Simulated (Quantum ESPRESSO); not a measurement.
## CoPtO₂: 7 runs along one coordinate

System: CoPtO₂ (R-3m, 4 atoms in the cell).
Method: Kohn-Sham DFT of a periodic cell, PBEsol, GBRV 1.5 PBEsol, spin-polarised (Quantum ESPRESSO 7.5).

The 7 runs differ only in the geometry, by an even scaling of the cell at fixed fractional positions. The structure derives from a Materials Project entry.

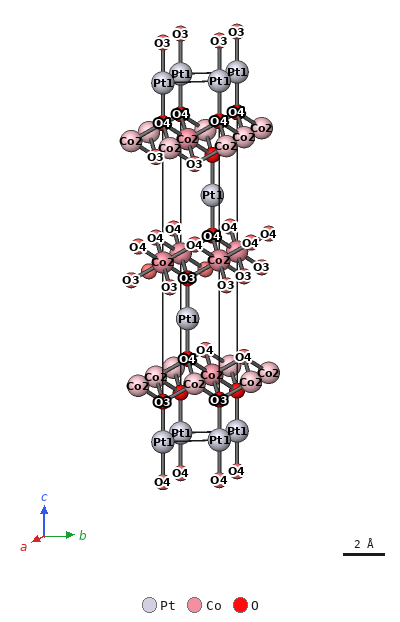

Figure 1. The structure of run 4 (ball-and-stick view of the cell 3 times as large as that of the calculation, set on its symmetry axes, seen slightly off an axis; neighbours outside the cell are drawn fainter; atoms are numbered from 1 in the order of the input). An atom can appear more than once, as a periodic image.

**Input of run 4**
```
&CONTROL
  calculation = 'scf'
  prefix = 'pwscf'
  outdir = './tmp'
  pseudo_dir = './pseudo'
  tstress = .true.
  disk_io = 'nowf'
/
&SYSTEM
  ibrav = 0
  nat = 4
  ntyp = 3
  ecutwfc = 56
  ecutrho = 448
  nbnd = 34
  occupations = 'smearing'
  smearing = 'fd'
  degauss = 0.00367493
  nspin = 2
  starting_magnetization(1) = 0
  starting_magnetization(2) = 0.1176
  starting_magnetization(3) = 0
/
&ELECTRONS
  conv_thr = 8d-10
  electron_maxstep = 120
  mixing_beta = 0.3
/
ATOMIC_SPECIES
Pt   195.0840 pt_pbesol_v1.4.uspp.F.UPF
Co    58.9332 co_pbesol_v1.2.uspp.F.UPF
O     15.9990 o_pbesol_v1.2.uspp.F.UPF
CELL_PARAMETERS angstrom
   1.4122699173    0.8153744169    5.9393891094
  -1.4122699173    0.8153744169    5.9393891094
   0.0000000000   -1.6307488338    5.9393891094
ATOMIC_POSITIONS crystal
Pt     0.0000000000    0.0000000000    0.0000000000
Co     0.5000000000    0.5000000000    0.5000000000
O      0.1122440300    0.1122440300    0.1122440300
O      0.8877559700    0.8877559700    0.8877559700
K_POINTS automatic
11 11 11 0 0 0
```

Command:
```bash
OMP_NUM_THREADS=1 mpirun -n 2 pw.x -nk 2 -in pw.in > pw.out
```

Run 2 differs from it as follows:
```diff
-   1.4122699173    0.8153744169    5.9393891094
-  -1.4122699173    0.8153744169    5.9393891094
-   0.0000000000   -1.6307488338    5.9393891094
+   1.3931828489    0.8043544928    5.8591172543
+  -1.3931828489    0.8043544928    5.8591172543
+   0.0000000000   -1.6087089856    5.8591172543
```

**Results, with one run withheld**

```tsv
run	volume per atom (Å³)	free energy per atom, from the lowest run given (meV)	pressure (GPa)
1	9.644	18.20	13.58
2	9.849	?	?
3	10.054	0.00	0.58
4	10.259	2.44	−4.83
5	10.464	11.42	−9.63
6	10.669	26.19	−13.88
7	10.875	46.10	−17.65
```

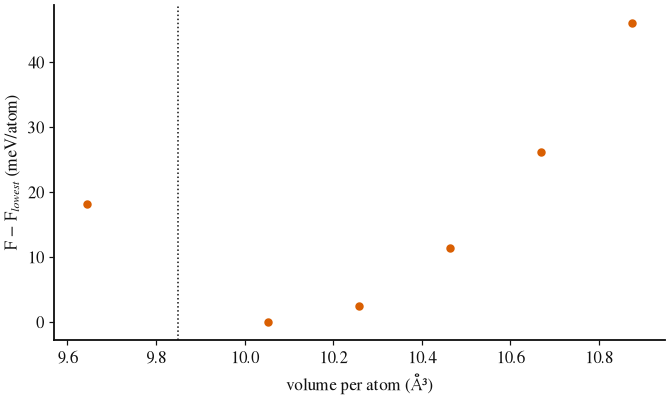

Figure 2. Free energy per atom of the runs given; the dotted line marks run 2.

Fit the runs given and predict run 2.

A cubic polynomial in V^(−2/3) (the Birch–Murnaghan form), fitted to the 6 runs given, misses them by at most 0.02 meV per atom. With x = V^(−2/3) − 0.21105 Å⁻², it reads F = 4.2473 − 2707 x + 4.1889e+05 x² + 1.104e+06 x³ (meV per atom). At run 2 it gives 4.92 meV per atom, and the run itself gives 4.94. The slope of the fit gives a pressure −dF/dV of 6.98 GPa there, and the run prints 6.69 GPa. The two needn't agree exactly: the fit is approximate, and the printed stress is taken on a finite basis. The fit has its minimum at 10.084 Å³ per atom, where V d²F/dV² gives 278 GPa. Cell shape and fractional positions are held, so this is the stiffness under even scaling; the relaxed bulk modulus wasn't computed.

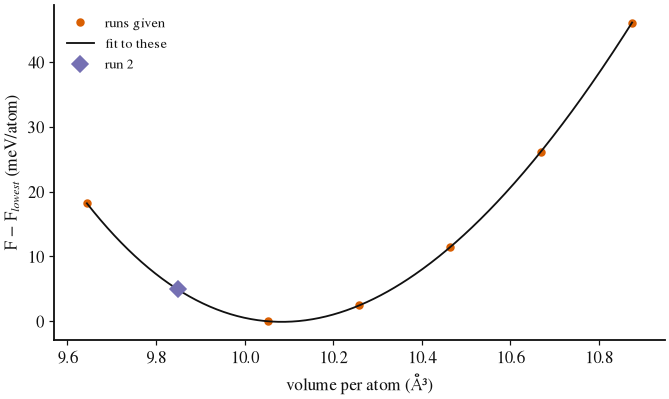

Figure 3. The fit and the withheld run.

**Some lines of the output (run 2)**
```
[...]
     total energy              =    -573.25746275 Ry
     total energy              =    -573.26050918 Ry
     total energy              =    -573.26074584 Ry
     total energy              =    -573.26085021 Ry
     total energy              =    -573.26085807 Ry
     total energy              =    -573.26086036 Ry
     total energy              =    -573.26086073 Ry
     total energy              =    -573.26086078 Ry
     total energy              =    -573.26086080 Ry
     the Fermi energy is    17.1395 ev
!    total energy              =    -573.26086081 Ry
     The total energy is F=E-TS. E is the sum of the following terms:
     Computing stress (Cartesian axis) and pressure
          total   stress  (Ry/bohr**3)                   (kbar)     P=       66.87
```

Notes on the run: negative rho. Spin–orbit coupling is left out, which matters for Pt.

Time and hardware: 6 of the runs behind this (PBEsol single point; inputs of 4 atoms) took 7.9 to 13 min of wall time each (median 10 min), on 2 MPI ranks of Arm Neoverse V2 or Intel Xeon 6975P-C (Granite Rapids). The hosts were shared with other jobs.
